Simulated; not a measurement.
# Cu$_{2}$WSe$_{4}$: what the electrons do

Space group I-42m; the calculation finds a residual pressure of about −4 GPa at this fixed cell. The cell comes from a database of computed structures, not from a measurement.

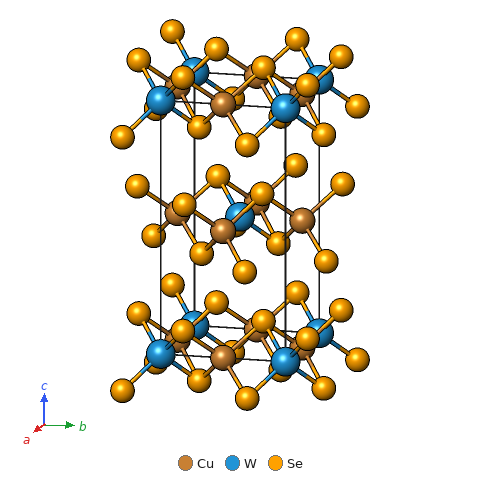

The conventional cell.

Input

```
crystal:
  lattice:
    - [5.56010564, 0.0, 0.0]
    - [0.0, 5.56010564, 0.0]
    - [-2.78005282, -2.78005282, 5.60676479]
  atoms:
    - { symbol: Cu, position: [0.5, 0.0, 0.0] }
    - { symbol: Cu, position: [0.0, 0.5, 0.0] }
    - { symbol: W, position: [0.0, 0.0, 0.0] }
    - { symbol: Se, position: [0.36733484, 0.88287031, 0.25020515] }
    - { symbol: Se, position: [0.88287031, 0.36733484, 0.25020515] }
    - { symbol: Se, position: [0.63266516, 0.63266516, 0.74979485] }
    - { symbol: Se, position: [0.11712969, 0.11712969, 0.74979485] }
basis:
  ecutwfc: 420
  fft_grid_basis: typed
kpoints:
  mp_grid: { grid: [6, 6, 6] }
hamiltonian:
  xc: lda
  pseudopotentials: { kind: paw }
scf:
  occupations: { method: gaussian, width: 0.05 }
output:
  forces: true
  stress: true
  eigenvalues: true
  bader: true
  write_density: true
  volumetric_format: npy
  elf: true
```

Run with:

```sh
dft run input.yaml --threads 2 --pin off --max-ram 4096MiB --backend cpu --events-out ev --progress --plain --runs-dir out
```

The picture shows the conventional cell (a = 5.56 Å, b = 5.56 Å, c = 11.21 Å, α = 90.00°, β = 90.00°, γ = 90.00°).

The calculation used DFT LDA, scalar-relativistic, plane waves, PAW.

Core electrons are frozen (PAW), so the maps are meaningful between the atoms, not at the nuclei.

### 1. Bonding charge

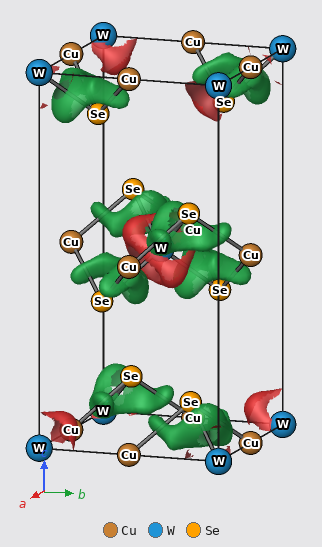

Bonding charge density, ρ(crystal) − Σ ρ(neutral atoms): green surfaces at +0.05 and red ones at −0.05 e/Å³, in the conventional cell seen slightly off an axis (the regions close to the nuclei are left out). Cores are masked to 0.9 Å (Cu), 1.0 Å (W) and 0.8 Å (Se).

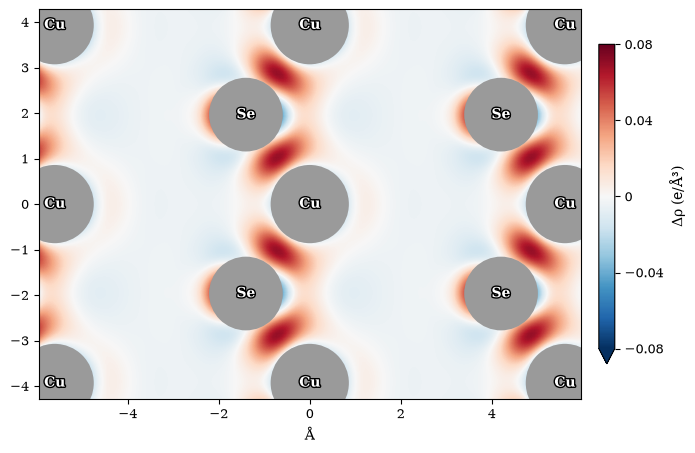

Second picture: a map on the (11̄0) plane of the conventional cell, with grey discs over the atomic cores.

Question: Where does charge go when the atoms form this crystal?

Answer: Se–W (2.37 Å): Δρ is +0.17 e/Å³ at the midpoint, where it peaks: bond charge of a polar bond (this contact isn't in the plane drawn).
Cu–Se (2.42 Å): Δρ is +0.07 e/Å³ at the midpoint.
Cu–W (2.78 Å): Δρ is +0.03 e/Å³ at the midpoint (this contact isn't in the plane drawn).
Over the whole cell, outside the masked cores, the largest gain, 0.17 e/Å³, lies 1.1 Å from a selenium nucleus and 1.3 Å from a tungsten one (the plane drawn doesn't reach it), and the largest loss, 0.07 e/Å³, lies 1.1 Å from a tungsten nucleus.
In all about 0.20 e an atom is rearranged against the free atoms.
Bader charges: Cu +0.27, W +1.18 and Se −0.43 e.

### 2. One group of states

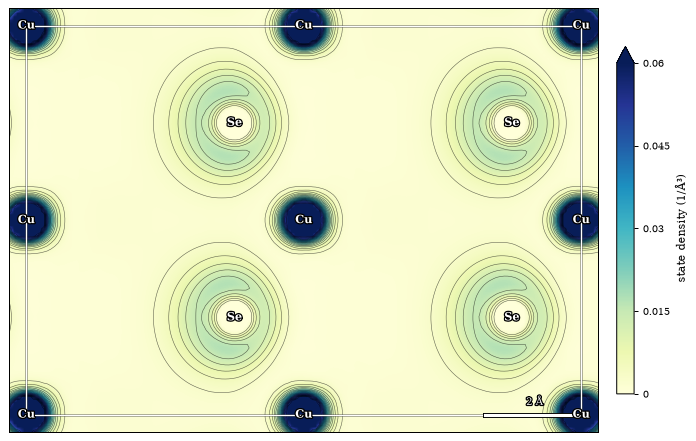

Density of the Kohn–Sham states from +1.2 to +1.8 eV about the valence-band maximum (the bottom of the conduction band), scaled to one electron a cell: a map on the (11̄0) plane of the conventional cell.

Question: Which atoms and orbitals make up these states?

Answer: Löwdin projections on the PAW files' atomic orbitals give W 5d (50 %) and Se 4p (40 %).
In space (atomic cells sized by Bader volumes) the density divides as Se about 50 %, W about 40 % and Cu about 15 %.

### 3. Taking out a sublattice

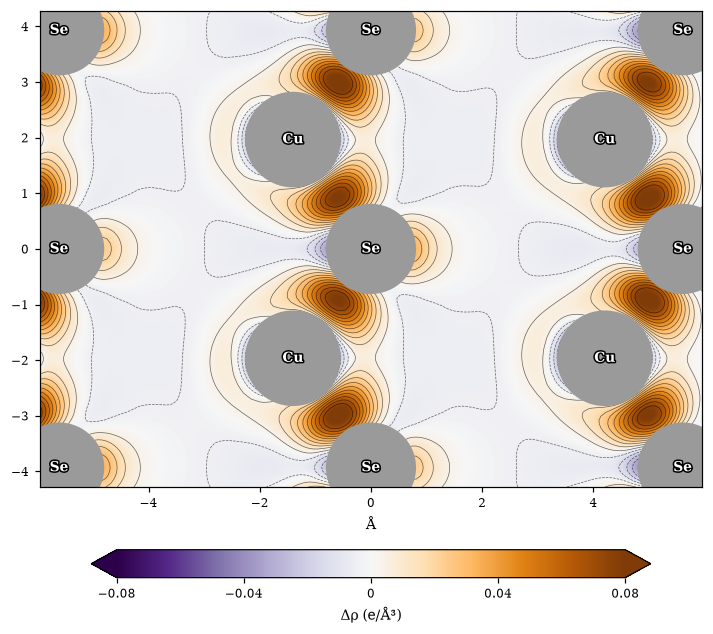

*Density of the crystal less the densities of its Cu sublattice and of the rest (W and Se), each computed alone with the atoms in place (the rest with spin, the Cu sublattice with): a map on the (110) plane of the conventional cell, with grey discs over the atomic cores. Cores are masked to 0.9 Å (Cu), 1.0 Å (W) and 0.8 Å (Se).*

Question: Which way does charge flow, and where does it go?

Answer: Over the whole cell, outside the masked cores, the largest gain, 0.09 e/Å³, lies 1.1 Å from a selenium nucleus and 1.4 Å from a copper one, and the largest loss lies at the edge of the masked core of Se.
- About 0.5 e is rearranged for each Cu atom.
- By Bader's partition Cu carries +0.27 e, so it gives electrons to the rest.

Question: What is E(crystal) − E(Cu sublattice) − E(rest) for each Cu atom?

Answer: E(crystal) − E(Cu sublattice) − E(rest) is −5.8 eV for each Cu atom (negative: bound). The references are the frozen sublattices, not the elements, so this isn't a formation energy.

### 4. Moving an atom

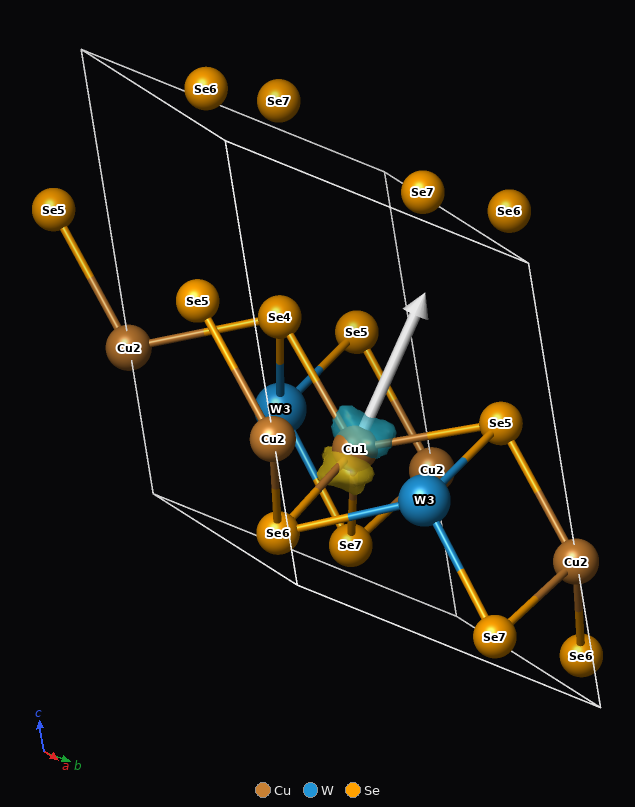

Cu1 was moved by 0.10 Å along [1 1 2] in the axes of the cell drawn (arrow, not to scale). Change of the density less the rigid motion of the neutral atom's own density: yellow surfaces at +0.03 and cyan ones at −0.03 e/Å³, in the cell of the calculation (origin moved) seen slightly off an axis.

Question: Describe the electronic response.

Answer: About 0.08 e is rearranged in the cell. Outside the cores the largest gain lies at the edge of the masked core of Cu, and the largest loss lies there too, on other sides.

Question: What restoring force does the calculation give for this move?

Answer: The force on it changes by 0.50 eV/Å along the move, against it: a stiffness of about 5 eV/Å² for this sublattice shift.

Run times: 96 s (base cell), 60 s (state densities), 110 s (the rest), 21 s (sublattice Cu) and 2.2 min (moved atom), on 2 threads of Arm Neoverse N1, on a shared host.
